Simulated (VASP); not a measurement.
# A VASP study of Bismuth (r2SCAN): structure first, properties next

How well does r2SCAN reproduce what experiment finds for Bismuth? The cell is relaxed first, and properties follow on it. The steps: relaxing cell and atoms (r2SCAN), second relaxation, single point with fields (r2SCAN), bands along the symmetry lines (r2SCAN), density of states (r2SCAN), vibrations at Γ (r2SCAN) and band structure (r2SCAN + SOC). The start is a cell from a database of measured crystal structures.

Method: r2SCAN; plane waves and PAW (Bi_d), in the first sound run; inputs show where later runs differ, in VASP 6.6.1.

**Measured values to reproduce.**

“Exceptional electronic transport and quantum oscillations in thin bismuth crystals grown inside van der Waals materials” (2022, arxiv:2211.07681) quotes from earlier work for Bi, rhombohedral (A7) (bulk bismuth, earlier work): Raman mode (Eg) 71 cm⁻¹ [rounded literature value for bulk bismuth]; Raman mode (A1g) 98 cm⁻¹ [rounded literature value for bulk bismuth].

**1. Set-up**

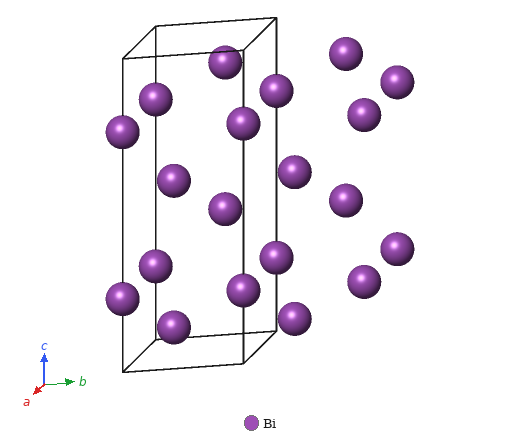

The starting structure, seen slightly off an axis (bismuth purple). 1×2×1 cells are drawn. This picture shows the conventional cell, with its axes. Some periodic images of atoms are drawn too.

As a file:

```xyz
2
Lattice="2.2730 1.3123 3.9540 -2.2730 1.3123 3.9540 0.0000 -2.6246 3.9540" Properties=species:S:1:pos:R:3 pbc="T T T"
Bi    0.0000    0.0000    2.7744
Bi    0.0000    0.0000    9.0876
```

**2. Relaxing cell and atoms (r2SCAN)**

The start need not lie at this functional's minimum. ISIF = 3 frees volume, shape and positions, and EDIFFG sets the threshold on forces and stress at which the search stops. r2SCAN adds the kinetic-energy density, costs more than a GGA and is run with LASPH.

File INCAR:

```
SYSTEM = Bi
PREC = Accurate
ENCUT = 400
EDIFF = 1E-06
NELM = 100
ISMEAR = 1
SIGMA = 0.2
LREAL = .FALSE.
ALGO = Normal
METAGGA = R2SCAN
LASPH = .TRUE.
NBANDS = 21
LORBIT = 11
LWAVE = .FALSE.
LCHARG = .FALSE.
KPAR = 2
IBRION = 2
NSW = 60
ISIF = 3
EDIFFG = -0.01
```

File POSCAR:

```
Bi
1.0
    2.2730000000      1.3123171619      3.9540000000
   -2.2730000000      1.3123171619      3.9540000000
    0.0000000000     -2.6246343237      3.9540000000
Bi
2
Direct
    0.2338900000      0.2338900000      0.2338900000
    0.7661100000      0.7661100000      0.7661100000
```

File KPOINTS:

```
Automatic mesh
0
Gamma
7 7 7
0 0 0
```

Potentials, in the order of the species: Bi_d (PBE family, release 64).

Command:

```console
> mpirun -np 2 vasp_std
```

The program printed:

```text
[banner, memory and clock lines left out]
running    2 mpi-ranks, on    1 nodes
 distrk:  each k-point on    1 cores,    2 groups
 distr:  one band on    1 cores,    1 groups

 POSCAR found type information on POSCAR Bi
 POSCAR found :  1 types and       2 ions
|                                                                             |
|               ----> ADVICE to this user running VASP <----                  |
|                                                                             |
|     You enforced a specific xc type in the INCAR file but a different       |
|     [... a line on the potential file left out ...]
|     I HOPE YOU KNOW WHAT YOU ARE DOING!                                     |
|                                                                             |

 LDA part: xc-table for (None), standard interpolation
 POSCAR, INCAR and KPOINTS ok, starting setup
 FFT: planning ... GRIDC
 FFT: planning ... GRID_SOFT
 FFT: planning ... GRID
 WAVECAR not read
 entering main loop
       N       E                     dE             d eps       ncg     rms          rms(c)
DAV:   1     0.175059068998E+03    0.17506E+03   -0.14623E+04  1864   0.149E+03
DAV:   2    -0.997073868085E+02   -0.27477E+03   -0.26872E+03  1883   0.411E+02
DAV:   3    -0.123038157096E+03   -0.23331E+02   -0.23039E+02  2196   0.143E+02
DAV:   4    -0.123877920563E+03   -0.83976E+00   -0.83943E+00  2351   0.299E+01
DAV:   5    -0.123907281428E+03   -0.29361E-01   -0.29360E-01  2539   0.487E+00    0.144E+00
DAV:   6    -0.117007101411E+03    0.69002E+01   -0.18177E+00  2098   0.213E+01    0.935E-01
DAV:   7    -0.117007556722E+03   -0.45531E-03   -0.19813E-02  2221   0.151E+00    0.629E-01
DAV:   8    -0.117014876479E+03   -0.73198E-02   -0.54758E-02  2225   0.249E+00    0.177E-01
DAV:   9    -0.117013309430E+03    0.15670E-02   -0.49233E-03  2222   0.918E-01    0.670E-02
DAV:  10    -0.117013145158E+03    0.16427E-03   -0.15701E-03  2455   0.531E-01    0.240E-02
DAV:  11    -0.117013141116E+03    0.40421E-05   -0.61479E-05  2226   0.871E-02    0.119E-02
DAV:  12    -0.117013140291E+03    0.82429E-06   -0.18495E-05  2382   0.433E-02    0.238E-03
DAV:  13    -0.117013140745E+03   -0.45395E-06   -0.11281E-06  1256   0.128E-02
   1 F= -.11701314E+03 E0= -.11701364E+03  d E =-.117013E+03
 curvature:   0.00 expect dE= 0.000E+00 dE for cont linesearch  0.000E+00
 trial: gam= 0.00000 g(F)=  0.124E-05 g(S)=  0.726E-02 ort = 0.000E+00 (trialstep = 0.100E+01)
 search vector abs. value=  0.726E-02
 bond charge predicted
       N       E                     dE             d eps       ncg     rms          rms(c)
DAV:   1    -0.117190282391E+03   -0.17714E+00   -0.50622E+00  2183   0.349E+01    0.218E+00
DAV:   2    -0.117043706113E+03    0.14658E+00   -0.26524E-01  2103   0.783E+00    0.934E-01
DAV:   3    -0.117014370249E+03    0.29336E-01   -0.13005E-01  2492   0.502E+00    0.109E-01
DAV:   4    -0.117014570156E+03   -0.19991E-03   -0.29736E-03  1988   0.524E-01    0.543E-02
DAV:   5    -0.117014812063E+03   -0.24191E-03   -0.12818E-03  2106   0.340E-01    0.382E-02
DAV:   6    -0.117014801865E+03    0.10199E-04   -0.84811E-05  2167   0.117E-01    0.463E-03
DAV:   7    -0.117014804711E+03   -0.28463E-05   -0.62999E-06  2090   0.264E-02    0.282E-03
DAV:   8    -0.117014804416E+03    0.29448E-06   -0.10077E-06  1104   0.146E-02
   2 F= -.11701480E+03 E0= -.11701524E+03  d E =-.166367E-02
[... from here on, the cycles between the ionic steps are left out ...]
   3 F= -.11701546E+03 E0= -.11701592E+03  d E =-.231960E-02
   4 F= -.11701621E+03 E0= -.11701661E+03  d E =-.749068E-03
   5 F= -.11701752E+03 E0= -.11701776E+03  d E =-.205994E-02
   6 F= -.11701766E+03 E0= -.11701783E+03  d E =-.219700E-02
   7 F= -.11701766E+03 E0= -.11701783E+03  d E =-.219899E-02
   8 F= -.11701766E+03 E0= -.11701781E+03  d E =-.219488E-02
   9 F= -.11701756E+03 E0= -.11701768E+03  d E =0.948511E-04
 trial-energy change:    0.000095  1 .order    0.000074   -0.000190    0.000338
 step:   0.5506(harm=  0.6418)  dis= 0.00004  next Energy=  -117.017684 (dE=-0.287E-04)
 bond charge predicted
       N       E                     dE             d eps       ncg     rms          rms(c)
DAV:   1    -0.117021564062E+03   -0.40033E-02   -0.11776E-01  2213   0.485E+00    0.327E-01
DAV:   2    -0.117018368323E+03    0.31957E-02   -0.67504E-03  2123   0.125E+00    0.147E-01
DAV:   3    -0.117017661395E+03    0.70693E-03   -0.29115E-03  2535   0.773E-01    0.262E-02
DAV:   4    -0.117017673764E+03   -0.12369E-04   -0.16073E-04  2003   0.127E-01    0.946E-03
DAV:   5    -0.117017678128E+03   -0.43641E-05   -0.22786E-05  2517   0.663E-02    0.578E-03
DAV:   6    -0.117017676045E+03    0.20834E-05   -0.32617E-06  1819   0.292E-02    0.660E-04
DAV:   7    -0.117017676307E+03   -0.26234E-06   -0.27339E-07   954   0.663E-03
  10 F= -.11701768E+03 E0= -.11701782E+03  d E =-.210846E-04
 curvature:  -0.48 expect dE=-0.574E-05 dE for cont linesearch -0.193E-07
 trial: gam= 0.00357 g(F)=  0.736E-05 g(S)=  0.455E-05 ort = 0.254E-05 (trialstep = 0.154E+01)
 search vector abs. value=  0.119E-04
 reached required accuracy - stopping structural energy minimisation
```

Run time: 14 min. Hardware: 2 MPI ranks of AMD EPYC 7R43, shared host; peak memory 0.34 GiB; 28 min of CPU time.

Lines that name or quote the potential files are left out of all logs, and their timing lines are given in words.

OUTCAR, selected parts (step 2):

```text
ion  position               nearest neighbor table
   1  0.234  0.234  0.234-   2 3.07   2 3.07   2 3.07   2 3.53   2 3.53   2 3.53
   2  0.766  0.766  0.766-   1 3.07   1 3.07   1 3.07   1 3.53   1 3.53   1 3.53

  LATTYP: Found a trigonal (rhomboedric) cell.
 ALAT       =     4.7458214603
 COS(alpha) =     0.5412183115

 Subroutine GETGRP returns: Found 12 space group operations
 (whereof 12 operations were pure point group operations)

The static configuration has the point symmetry D_3d.

 Found     44 irreducible k-points:

   k-points           NKPTS =     44   k-points in BZ     NKDIM =     44   number of bands    NBANDS=     21

   dimension x,y,z NGX =    32 NGY =   32 NGZ =   32
   dimension x,y,z NGXF=    64 NGYF=   64 NGZF=   64

   ENCUT  =  400.0 eV  29.40 Ry    5.42 a.u.   7.74  7.74  7.74*2*pi/ulx,y,z

   NELECT =      30.0000    total number of electrons

 k-points in reciprocal lattice and weights: Automatic mesh
   0.00000000  0.00000000  0.00000000       0.003
   0.14285714  0.00000000  0.00000000       0.017
   0.28571429  0.00000000  0.00000000       0.017
   0.42857143  0.00000000  0.00000000       0.017
   0.14285714  0.14285714  0.00000000       0.017
   0.28571429  0.14285714  0.00000000       0.035
   0.42857143  0.14285714  0.00000000       0.035
  -0.42857143  0.14285714 -0.00000000       0.035
  -0.28571429  0.14285714 -0.00000000       0.035
[...]
0.42857143  0.42857143  0.42857143       0.006
  -0.42857143  0.42857143  0.42857143       0.017

 average (electrostatic) potential at core
       1-111.4788       2-111.4788

 E-fermi :   5.9209

 k-point     1 :       0.0000    0.0000    0.0000
  band No.  band energies     occupation
    ...
     11      -7.6205      2.00000
     12      -1.8258      2.00000
     13       4.2672      2.00000
     14       4.6353      2.00000
     15       4.6353      2.00000
     16       8.3314     -0.00000
     17       8.8939     -0.00000
     18       8.8939     -0.00000
     19      12.0547      0.00000
     20      12.2331      0.00000
    ...

 k-point     2 :       0.1429    0.0000    0.0000
  band No.  band energies     occupation
    ...
     11      -7.4233      2.00000
     12      -2.2644      2.00000
     13       4.3452      2.00000
     14       4.5968      2.00000
     15       4.6212      2.00000
     16       7.9929     -0.00000
     17       8.2879     -0.00000
     18       8.5143     -0.00000
     19      11.4209      0.00000
     20      11.9035      0.00000
    ...

 k-point     3 :       0.2857    0.0000    0.0000
  band No.  band energies     occupation
    ...
     11      -6.8475      2.00000
     12      -3.3316      2.00000
     13       4.2934      2.00000
     14       4.5340      2.00000
     15       4.9288      2.00000
     16       6.8437     -0.00000
     17       7.5329     -0.00000
     18       7.7683     -0.00000
     19      11.7630      0.00000
     20      12.6823      0.00000
    ...

  Total       -0.0093065     -0.0093065      0.0039370      0.0000000      0.0000000      0.0000000
  in kB       -0.2054764     -0.2054764      0.0869231      0.0000000      0.0000000      0.0000000
  external PRESSURE =      -0.1080099 kB  Pullay stress =       0.0000000 kB

  energy-cutoff  :      400.00
  volume of cell :       72.57
      direct lattice vectors                 reciprocal lattice vectors
     2.274660909  1.313276088  4.048672006     0.219812983  0.126909085  0.082331523
    -2.274660909  1.313276088  4.048672006    -0.219812983  0.126909085  0.082331523
     0.000000000 -2.626552176  4.048672006     0.000000000 -0.253818170  0.082331523

 POSITION                                       TOTAL-FORCE (eV/Angst)
 -----------------------------------------------------------------------------------
      0.00000      0.00000      2.82192         0.000000      0.000000      0.008733
      0.00000      0.00000      9.32409         0.000000     -0.000000     -0.008733
 -----------------------------------------------------------------------------------
    total drift:                               -0.000000      0.000000      0.000000

  FREE ENERGIE OF THE ION-ELECTRON SYSTEM (eV)
  ---------------------------------------------------
  free  energy   TOTEN  =      -117.0176763069 eV

  energy  without entropy=     -117.0181092294  energy(sigma->0) =     -117.01782061

 reached required accuracy - stopping structural energy minimisation

 total charge
# of ion       s       p       d       tot
------------------------------------------
    1        1.491   1.376   9.898  12.765
    2        1.491   1.376   9.898  12.765
--------------------------------------------------
tot          2.983   2.752  19.796  25.530

[... 3 further parts left out ...]
```

CONTCAR:

```
Bi
   1.00000000000000
     2.2746609086928244    1.3132760879817211    4.0486720059699843
    -2.2746609086928244    1.3132760879817211    4.0486720059699843
     0.0000000000000000   -2.6265521758609762    4.0486720059691876
  Bi
     2
Direct
     0.2323331292681910    0.2323331292681910    0.2323331292681911
     0.7676668707318091    0.7676668707318091    0.7676668707318091
```

This mesh shows a gap, but another run on the same cell finds none, so it misses the points where the bands meet. The PAW data sets were made with PBE, which is usual practice but a small mismatch for other functionals. The run keeps the 12 symmetry operations of its start, so it cannot find a distortion of lower symmetry.

The steps of the relaxation:

```
step  energy less that of the first step (eV)  largest force (eV/Å)  pressure (GPa)  volume (Å³)
   1                                   0.0000                0.0036            0.71        70.77
   2                                  -0.0017                0.1105           -0.42        72.38
   3                                  -0.0023                0.0738           -0.03        71.81
   4                                  -0.0031                0.0579           -0.02        71.92
   5                                  -0.0044                0.0087            0.01        72.28
   6                                  -0.0045                0.0110            0.03        72.42
   7                                  -0.0045                0.0140            0.05        72.43
   8                                  -0.0045                0.0197            0.07        72.46
   9                                  -0.0044                0.0125           -0.16        72.80
  10                                  -0.0045                0.0087           -0.01        72.57
```

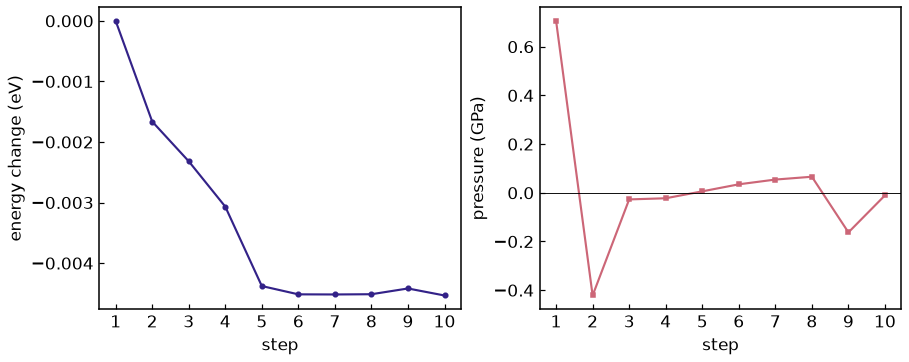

Energy and pressure along the relaxation.

| conventional cell, symmetrised | before | after | change |
| --- | --- | --- | --- |
| a (Å) | 4.546 | 4.549 | +0.1 % |
| b (Å) | 4.546 | 4.549 | +0.1 % |
| c (Å) | 11.862 | 12.146 | +2.4 % |
| volume (Å³/atom) | 35.38 | 36.28 | +2.5 % |

The atoms that moved most (Å, as changes of fractional coordinates times the final cell):

| atom | dx | dy | dz | length |
| --- | --- | --- | --- | --- |
| Bi1 | 0.000 | 0.000 | -0.019 | 0.019 |
| Bi2 | 0.000 | 0.000 | 0.019 | 0.019 |

Final coordinates:

```
Bi
1.0
     2.27466    1.31328    4.04867
    -2.27466    1.31328    4.04867
     0.00000   -2.62655    4.04867
Bi
2
Cartesian
  0.0000 0.0000 2.8219
  0.0000 0.0000 9.3241
```

This step gave:

- electrons: 30
- bands: 21
- irreducible k-points: 44
- symmetry operations: 12
- free energy (TOTEN): -117.0177 eV
- energy at zero smearing: -117.0178 eV
- Fermi energy: 5.921 eV
- pressure: -0.01080 GPa
- SCF cycles over all ionic steps: 72

It ends with a largest force of 0.009 eV/Å and a pressure of -0.01 GPa. The volume lies +2.5 % from that of the database's start.

(Continued in part 2 of 4.)

[Lines on the potential files, build, host, timing and source positions are cut from VASP's logs without a mark.]

[Logs are printed without paths, hosts, clocks, repeated set-up lines and the standing remarks that a program may print on its own settings, such as how far it seeks lower states.]

[Hosts, paths, dates, database ids (printed as entryN), source tags and the programs' standing remarks are cut or masked in the printed files.]

[A measured line is paired with the nearest computed mode of its activity, which favours agreement.]

[In band tables of VASP the shares of atoms and orbitals are scaled to a sum of 1 inside the atoms' spheres.]
